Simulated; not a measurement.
**The vacancy V_H (site 1) in BeH2 (Ibam) at charge 0**

One charge state (0) of a vacancy in BeH2 (Ibam), run in a cell of 216 host atoms with 1 H taken out.

Program: an electronic-structure code. Level of theory: plane-wave PAW DFT, PBEsol; relaxation and single points of a defect supercell. Results are calculated unless marked as measured.

## (1) Starting point

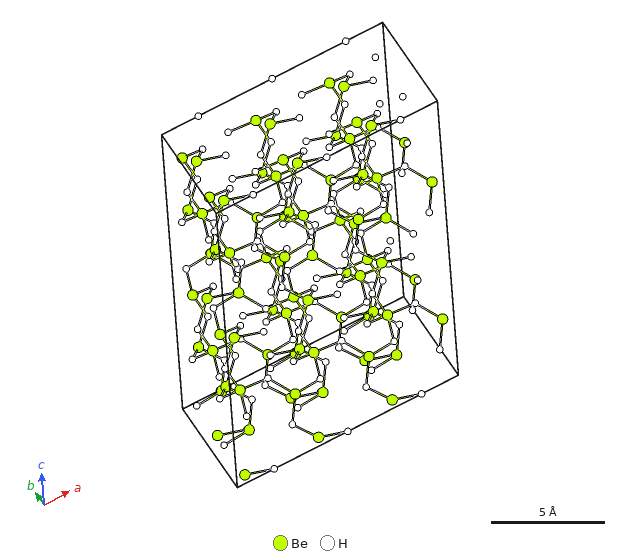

Start, viewed slightly off an axis; beryllium green, hydrogen white. Bonds to atoms that aren't drawn are left out. Some periodic images of atoms are drawn too.

The cell holds 215 atoms: 72 Be and 143 H. Cell: a = 11.980 Å, b = 12.225 Å, c = 12.225 Å, α = 76.1°, β = 70.9°, γ = 70.9°. It derives from BeH2 (space group Ibam). Nearest the centre at fractional (0.610, 0.532, 0.378): Be75 at 1.43 Å, Be109 at 1.44 Å, H116 at 2.13 Å, H100 at 2.32 Å, H156 at 2.33 Å, H84 at 2.38 Å, H125 at 2.41 Å, H123 at 2.48 Å.

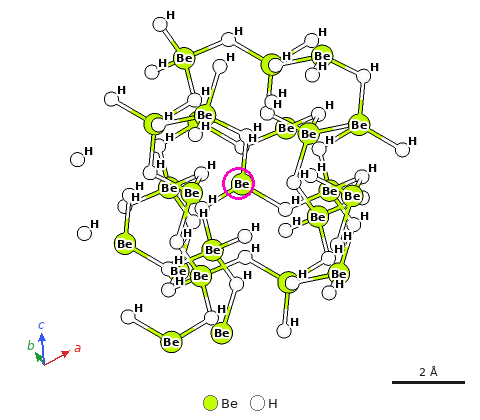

The atoms within 5 Å of the centre. A ring marks the centre wherever it is empty. Bonds to atoms that aren't drawn are left out.

Known beforehand: the electronic dielectric constant, (3.63, 3.74, 3.59), and the static one, (4.37, 5.16, 5.26), from a response run on this crystal (DFPT, PBEsol) at that run's own cell.

The cell's shortest repeat is 12.0 Å.

The total moment is held at 1 μB.

## (2) Geometry, PBEsol

Each atom starts 0.03 Å or so off its site in a random direction. Forces are taken at the zone centre alone. The electron count is odd, so at least one spin is unpaired; this run locks the moment at 1 μB.

The input, q0_M1.relax_smeared/input.yaml:

```yaml
crystal:
  lattice:
    - [3.99332615, 0.0, 0.0]
    - [1.99666308, -4.37867977, 3.76888608]
    - [1.99666308, -4.37867977, -3.76888608]
  atoms:
    - { symbol: Be, position: [0.5, 0.25, 0.75] }
    - { symbol: Be, position: [0.5, 0.75, 0.25] }
    - { symbol: Be, position: [0.78681877, 0.8319065, 0.8319065] }
    - { symbol: Be, position: [0.54936823, 0.3319065, 0.3319065] }
    - { symbol: Be, position: [0.45063177, 0.6680935, 0.6680935] }
    - { symbol: Be, position: [0.21318123, 0.1680935, 0.1680935] }
    - { symbol: H, position: [0.65108562, 0.74354603, 0.43555533] }
    - { symbol: H, position: [0.65108562, 0.43555533, 0.74354603] }
    - { symbol: H, position: [0.16981302, 0.93555533, 0.24354603] }
    - { symbol: H, position: [0.83018698, 0.75645397, 0.06444467] }
    - { symbol: H, position: [0.92138069, 0.31972914, 0.31972914] }
    - { symbol: H, position: [0.43916103, 0.81972914, 0.81972914] }
    - { symbol: H, position: [0.07861931, 0.68027086, 0.68027086] }
    - { symbol: H, position: [0.56083897, 0.18027086, 0.18027086] }
    - { symbol: H, position: [0.16981302, 0.24354603, 0.93555533] }
    - { symbol: H, position: [0.83018698, 0.06444467, 0.75645397] }
    - { symbol: H, position: [0.34891438, 0.56444467, 0.25645397] }
    - { symbol: H, position: [0.34891438, 0.25645397, 0.56444467] }
  supercell: [3, 2, 2]
  defects: [{ vacancy: 123 }]
basis:
  ecutwfc: 420
  xc_grid: 2
hamiltonian:
  xc: pbesol
kpoints:
  mp_grid: { grid: [1, 1, 1] }
magnetization:
  spin_polarized: true
  initial_magnetization: 1
  spin_locking: { lock_magnetization: hard }
scf:
  occupations: { method: fermi_dirac, width: 0.01 }
  max_iter: 60
output:
  forces: true
  charged_corrections: { epsilon: [3.63, 3.74, 3.59], static_epsilon: [4.37, 5.16, 5.26] }
relax:
  f_tol: 0.01
  max_steps: 80
  random_displacement: { amplitude: 0.03, seed: 7 }
checkpoint:
  write: "../q0_M1.relax_smeared.run"
  compress: false
  write_wavefunctions: true
  write_every: 100000
```

Command:

```bash
dft run input.yaml --threads 4 --pin off --max-ram 7536MiB --backend cpu --events-out ev --progress --plain --runs-dir out
```

Numbers of over 12 decimals in the logs are rounded to 6 here.

Output:

```text
[... repeated set-up lines and file paths are left out, and long positions are rounded to six places ...]
Engine: dft, x86_64-unknown-linux-gnu
Pseudopotentials: kind: paw
Pseudopotential: Be, paw, valence charge 2, recommended cutoff 420 eV (normal), Be.paw
Pseudopotential: H, paw, valence charge 1, recommended cutoff 420 eV (normal), H.paw
Functional definition: PBEsol
  exchange = pbesol_x
  correlation = pbesol_c
Crystal: 215 atoms, lattice volume = 1581.620 Å³
Basis set: ecut = 420 eV, 30935 PW (Γ), exchange–correlation on 162×180×180 points (8 copies of the dense FFT grid, shifted against one another)
Bands: 359, of which v1, the nominal top of the filled ones, is band 144 counted from 1 (143 counted from 0)
Symmetry: 1 space group operations
k-points: 1
Non-local potential: Be, projectors of the file, l = 0: 2, l = 1: 2, l = 2: 1
Non-local potential: H, projectors of the file, l = 0: 2, l = 1: 1
PAW form: soft (Blöchl's): semilocal exchange-correlation on the pseudo side does not see the compensation charge
PAW frozen core: Be, regenerated for the run's functional, and the local potential with it (the file was generated under x = pbe(κ = 0.804, μ = 0.219515), c = pbe(β = 0.066725))
PAW one-centre angular grid: Be, 110 points (default); XC on 64 Gauss nodes
PAW one-centre angular grid: H, 110 points (default); XC on 64 Gauss nodes
Initial density: superposition of atomic densities (chi_scale 0.1, normalization cell, long waves kept (reshape's long-wave potential 0.02 eV rms))
Starting moments: Σ|m| = 1 μB on 215 of 215 sites
Initial wavefunctions: pseudopotential atomic-orbital guess
Functional: x = pbesol(κ = 0.804, μ = 0.123457), c = pbesol(β = 0.046)
SCF iter   1: F=—  HF=-8782.358822 eV  |F-HF|=—  |Δ(HF+E_count)|=         —  Δρ=4.34e-2 (↑4.29e-2 ↓4.34e-2)  dr2=1.01e2  dr2_m=9.16e-2  M=1.000 μB ∫|m|=1.032 μB  β_m=0.30  ethr=3.10e-3  ⟨swp⟩=7.0  Hψ=3824  notcnv=0  defer=216
preconditioner: auto → Resta (q_TF=auto, 2.053 Å⁻¹)  ε∞=2.6  [insulator: Δε(μ)=1.617 eV  Ē_g=12.380 eV  σ=0.010 eV  W_gap=1.00  n_scr=228 (ndim 8)  ℏωp=15.8 eV  f_vac=0.000  D(μ)=0.00/eV (n_scr^D=0)  ε∞_Penn≈2.6]
spin=Collinear: Resta preconditioning applied to the charge; magnetization (m = ρ↑ − ρ↓) channel mixes plain (no charge-response kernel on spin).
SCF iter   2: F=—  HF=-8764.683570 eV  |F-HF|=—  |Δ(HF+E_count)|=    1.77e1  Δρ=3.01e-2 (↑2.98e-2 ↓3.01e-2)  dr2=5.09e1  dr2_m=5.30e-2  M=1.000 μB ∫|m|=1.027 μB  β_m=0.65  ethr=3.10e-3  ⟨swp⟩=2.5  Hψ=1092  notcnv=0  defer=398
SCF iter   3: F=—  HF=-8747.287498 eV  |F-HF|=—  |Δ(HF+E_count)|=    1.74e1  Δρ=2.12e-3 (↑2.12e-3 ↓2.08e-3)  dr2=1.76e-1  dr2_m=4.15e-4  M=1.000 μB ∫|m|=1.065 μB  β_m=0.82  ethr=3.10e-3  ⟨swp⟩=2.0  Hψ=855  notcnv=0  defer=411
SCF iter   4: F=—  HF=-8747.418498 eV  |F-HF|=—  |Δ(HF+E_count)|=   1.31e-1  Δρ=4.45e-4 (↑4.45e-4 ↓4.41e-4)  dr2=1.53e-2  dr2_m=2.60e-5  M=1.000 μB ∫|m|=1.063 μB  β_m=0.91  ethr=6.13e-5  ⟨swp⟩=3.0  Hψ=1067  notcnv=0  defer=422
SCF iter   5: F=—  HF=-8747.434890 eV  |F-HF|=—  |Δ(HF+E_count)|=   1.64e-2  Δρ=7.52e-5 (↑7.52e-5 ↓7.51e-5)  dr2=5.08e-4  dr2_m=7.69e-7  M=1.000 μB ∫|m|=1.064 μB  β_m=0.89  ethr=5.33e-6  ⟨swp⟩=2.0  Hψ=592  notcnv=0  defer=422
SCF iter   6: F=—  HF=-8747.435025 eV  |F-HF|=—  |Δ(HF+E_count)|=   1.35e-4  Δρ=1.95e-5 (↑1.95e-5 ↓1.95e-5)  dr2=2.45e-5  dr2_m=1.08e-7  M=1.000 μB ∫|m|=1.064 μB  β_m=0.94  ethr=1.77e-7  ⟨swp⟩=2.0  Hψ=789  notcnv=0  defer=422
SCF iter   7: F=-8747.435072 eV  HF=-8747.435072 eV  |F-HF|=2.43e-7  |Δ(HF+E_count)|=   4.66e-5  Δρ=3.27e-6 (↑3.23e-6 ↓3.27e-6)  dr2=1.07e-6  dr2_m=2.47e-9  M=1.000 μB ∫|m|=1.064 μB  ethr=8.71e-10  ⟨swp⟩=4.0  Hψ=1308  notcnv=0
SCF 1 converged in 7 iterations: F = -8747.435072 eV  dr2 = 1.07e-6
  greatest PAW one-centre occupation: 0.386 electrons in one spin orbital (limit 2), on the Be atom at site 74 (counted from 0), in its partial waves of l = 0
relax step   1: F+E_penalty+E_count = -8747.43507197 eV  Δ(F+E_penalty+E_count) = +0.000e0 eV  max|allowed force component| = 7.749e-1 eV/Å  Δτ_max = 0.0000 Å  (7 SCF iters, dr2 threshold 2.50e-6 eV, accepted)
[... the SCF cycles and remarks between the steps are left out from here to the last step ...]
relax step   2: F+E_penalty+E_count = -8748.17436585 eV  Δ(F+E_penalty+E_count) = -7.393e-1 eV  max|allowed force component| = 3.224e-1 eV/Å  Δτ_max = 0.0733 Å  (5 SCF iters, dr2 threshold 3.75e-5 eV, accepted)
relax step   3: F+E_penalty+E_count = -8748.33506455 eV  Δ(F+E_penalty+E_count) = -1.607e-1 eV  max|allowed force component| = 1.003e-1 eV/Å  Δτ_max = 0.1240 Å  (6 SCF iters, dr2 threshold 6.49e-6 eV, accepted)
relax step   4: F+E_penalty+E_count = -8748.33786941 eV  Δ(F+E_penalty+E_count) = -2.805e-3 eV  max|allowed force component| = 1.094e-1 eV/Å  Δτ_max = 0.0487 Å  (6 SCF iters, dr2 threshold 9.74e-7 eV, accepted)
relax step   5: F+E_penalty+E_count = -8748.33918968 eV  Δ(F+E_penalty+E_count) = -1.320e-3 eV  max|allowed force component| = 4.349e-2 eV/Å  Δτ_max = 0.0335 Å  (6 SCF iters, dr2 threshold 1.16e-6 eV, accepted)
relax step   6: F+E_penalty+E_count = -8748.33967002 eV  Δ(F+E_penalty+E_count) = -4.803e-4 eV  max|allowed force component| = 8.543e-3 eV/Å  Δτ_max = 0.0183 Å  (5 SCF iters, dr2 threshold 2.99e-7 eV, accepted)
iter 1 solved again at ethr=1.01e-12 eV; its pass at ethr=3.10e-3 eV (dr2=2.90e-9 eV) is discarded
SCF iter   1: F=—  HF=-8748.339670 eV  |F-HF|=—  |Δ(HF+E_count)|=         —  Δρ=2.90e-7 (↑2.65e-7 ↓2.90e-7)  dr2=2.89e-9  dr2_m=5.63e-10  M=1.000 μB ∫|m|=1.069 μB  β_m=0.30  ethr=1.01e-12  ⟨swp⟩=1.0  Hψ=1992  notcnv=0  defer=306
SCF iter   2: F=-8748.339670 eV  HF=-8748.339670 eV  |F-HF|=2.04e-9  |Δ(HF+E_count)|=   1.68e-9  Δρ=2.16e-7 (↑1.96e-7 ↓2.16e-7)  dr2=1.60e-9  dr2_m=3.11e-10  M=1.000 μB ∫|m|=1.069 μB  ethr=1.01e-12  ⟨swp⟩=2.0  Hψ=728  notcnv=0
SCF 7 converged in 2 iterations: F = -8748.339670 eV  dr2 = 1.60e-9
relax step   7: F+E_penalty+E_count = -8748.33967002 eV  Δ(F+E_penalty+E_count) = -3.492e-10 eV  max|allowed force component| = 8.543e-3 eV/Å  Δτ_max = 0.0000 Å  (2 SCF iters, accepted)
NSCF: frozen V_eff on 1 k-points
the band table was solved once a step of the walk had ended and its energy, with any forces and stress, was formed, with the checks that follow a solve (3121 applications of the Hamiltonian). They found nothing against the state; [...]
SCF converged after 2 iterations
Magnetization: 1.0000 μB (144.0000 up, 143.0000 down)
Absolute magnetization: 1.0691 μB (∫|ρ↑−ρ↓|, with the PAW one-centre terms)
Spin contamination: 0.0025 ħ² per cell (⟨S²⟩ above its minimum at these occupations)
Per-site moments (μB) at R_I (Å): [(0.000154371, 0.591606), (2.3823179045528462e-7, 0.591610), (-1.384072865919035e-5, 0.591239), [... 212 left out ...]
Free energy (F): -8748.339670 eV
Harris-Foulkes:  -8748.339670 eV  (|F-HF|=2.04e-9)
Internal energy: -8748.339670 eV  (E = F + TS)
E sigma→0 (E₀):  -8748.339670 eV
Fermi energy:    2.019350 (↑ 2.597469, ↓ 0.889778) eV
--- Per-component energies (eV) ---
  E_band       = -999.377926
  E_kinetic    = 3395.406349
  E_local      = -3054.227477  (includes V_loc(G=0)·N_el)
  E_nonlocal   = 553.056519
  E_hartree    = 696.711393
  E_xc         = -2638.655307
  E_vxc        = -3094.388697  (∫ρ·V_xc dr)
  E_paw        = -4194.694987  (= ΣΔE_a)
  E_vpaw       = -192.461367  (= ΣTr[D̂ρ^β])
  E_aug_tail   = -0.186074  (compensation charges beyond the density's cutoff)
  E_ewald      = -3506.436343
  E_core_change = 0.686256  (= ΣΔE_core)
  E_smearing   = -0.000000  (= −TS)
  E_closure    = -0.000000  (closes the sum)
  Σ components = -8748.339670   (vs F -8748.339670, Δ=0.00e0)
--- Forces (eV/Å), atoms counted from 1 ---
  atom   1  Be    -0.00020546    -0.00022344    -0.00233342
  atom   2  Be    -0.00018989    -0.00015414     0.00150280
  [... 72 atoms left out ...]
  atom  75  Be     0.00030190     0.00286616     0.00147913
  [... 8 atoms left out ...]
  atom  84  H      0.00087358     0.00017059     0.00009692
  [... 15 atoms left out ...]
  atom 100  H     -0.00055503    -0.00109810     0.00016119
  [... 8 atoms left out ...]
  atom 109  Be    -0.00064109     0.00057865    -0.00007869
  [... 6 atoms left out ...]
  atom 116  H      0.00163649    -0.00111962    -0.00083351
  [... 6 atoms left out ...]
  atom 123  H     -0.00120463    -0.00197434     0.00348130
  [... 1 atom left out ...]
  atom 125  H     -0.00031966     0.00163796    -0.00170556
  [... 29 atoms left out ...]
  atom 155  H      0.00189648    -0.00056202    -0.00050233
  atom 156  H      0.00014677    -0.00106592    -0.00301961
  [... 40 atoms left out ...]
  atom 197  H     -0.00050270     0.00158028     0.00087802
  [... 18 atoms left out ...]
  max |Σ_I F_I| component: 6.51e-6 eV/Å
--- Band table (eV) ---
  k-point 0 ↑: bands = ["-8.1283", "-7.2826", "-7.2799", "-7.2704", [... 351 left out ...] "12.5157", "12.5237", "12.5358", "12.5851"]
  k-point 0 ↓: bands = ["-8.1197", "-7.2779", "-7.2761", "-7.2663", [... 351 left out ...] "12.5297", "12.5453", "12.5580", "12.6169"]
--- Relaxed structure (7 steps of the walk, 7 accepted, 0 SCFs on fresh bases) ---
  F+E_penalty+E_count = -8748.33967002 eV   max|allowed force component| = 8.543e-3 eV/Å
  atoms:
    - { symbol: Be, position: [0.167295, 0.124458, 0.374553] }
    - { symbol: Be, position: [0.167068, 0.374509, 0.124995] }
    [... 72 atoms left out ...]
    - { symbol: Be, position: [0.591245, 0.418135, 0.417642] }
    [... 8 atoms left out ...]
    - { symbol: H, position: [0.477230, 0.412286, 0.408463] }
    [... 15 atoms left out ...]
    - { symbol: H, position: [0.611836, 0.375529, 0.530917] }
    [... 8 atoms left out ...]
    - { symbol: Be, position: [0.494596, 0.626450, 0.377599] }
    [... 6 atoms left out ...]
    - { symbol: H, position: [0.555427, 0.712763, 0.368404] }
    [... 6 atoms left out ...]
    - { symbol: H, position: [0.382472, 0.631272, 0.468914] }
    [... 1 atom left out ...]
    - { symbol: H, position: [0.452589, 0.621241, 0.282559] }
    [... 29 atoms left out ...]
    - { symbol: H, position: [0.812383, 0.415021, 0.407807] }
    - { symbol: H, position: [0.690274, 0.358477, 0.330513] }
    [... 40 atoms left out ...]
    - { symbol: H, position: [0.783470, 0.628238, 0.281966] }
    [... 18 atoms left out ...]
```

Elapsed: 99 s, on 4 threads of Intel Xeon Platinum 8488C (Sapphire Rapids), shared host; peak memory 3.3 GiB.

The steps of the relaxation:

```tsv
step	energy less that of the first step (eV)	largest force component (eV/Å)
1	0.0000	0.7749
2	-0.7393	0.3224
3	-0.9000	0.1003
4	-0.9028	0.1094
5	-0.9041	0.0435
6	-0.9046	0.0085
7	-0.9046	0.0085
```

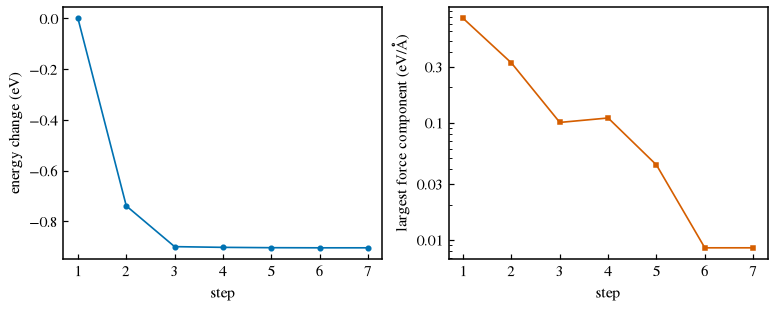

Energy and largest force along the relaxation.

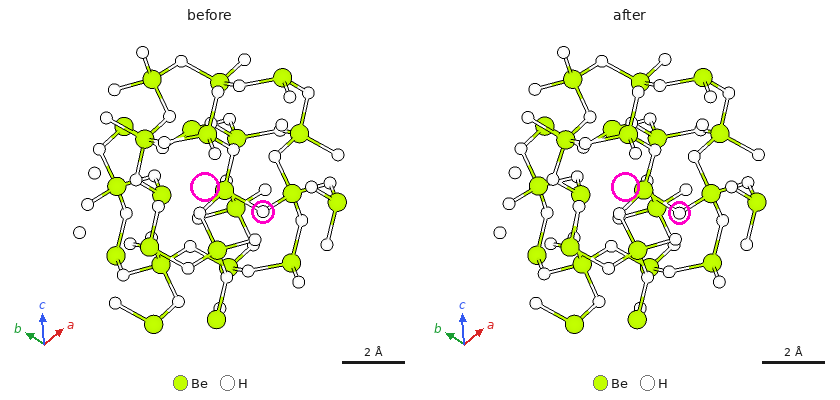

Before and after: the atoms that start within 5 Å of the centre. H156, which moves most, is ringed if it is among them. A ring with no atom in it marks the empty centre. Bonds to atoms that aren't drawn are left out.

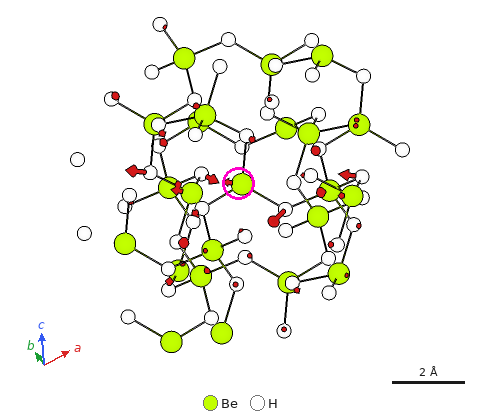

Displacements in the relaxation from the typed sites near the centre, exaggerated; the longest in the cell stands for 0.22 Å. A ring marks the centre wherever it is empty. Bonds to atoms that aren't drawn are left out.

The atoms that moved most (Å, from the sites as typed, ahead of the random displacement):

```tsv
atom	dx	dy	dz	length
H156	0.002	-0.077	0.210	0.224
H123	-0.048	-0.094	0.063	0.123
H151	-0.060	-0.066	0.019	0.092
H125	0.008	0.057	-0.056	0.080
H116	0.026	0.072	-0.013	0.078
Be148	-0.015	-0.040	0.054	0.069
Be109	-0.050	-0.037	-0.009	0.062
H155	0.003	-0.028	0.054	0.061
```

The largest force component ends at 0.0085 eV/Å, within the tolerance of 0.01 eV/Å. The energy fell by 0.90 eV, counted from the randomly displaced start.

Neighbours of the ideal centre at the end:

```tsv
atom	distance (Å)
Be75	1.429
Be109	1.484
H116	2.072
H156	2.161
H100	2.332
H125	2.367
H84	2.387
H155	2.473
H197	2.532
```

(Part 1 of 2 ends here.)

[Logs are printed without paths, hosts, clocks, repeated set-up lines and the standing remarks that a program may print on its own settings, such as how far it seeks lower states.]

[Hosts, paths, dates, database ids (printed as entryN), source tags and the programs' standing remarks are cut or masked in the printed files.]

[A defect's name tells the site on which it was built; relaxed atoms can leave that site.]

[For some hosts the program warned that the k-mesh of the response run may be too coarse for force constants and the static dielectric constant; such warnings are not shown here.]
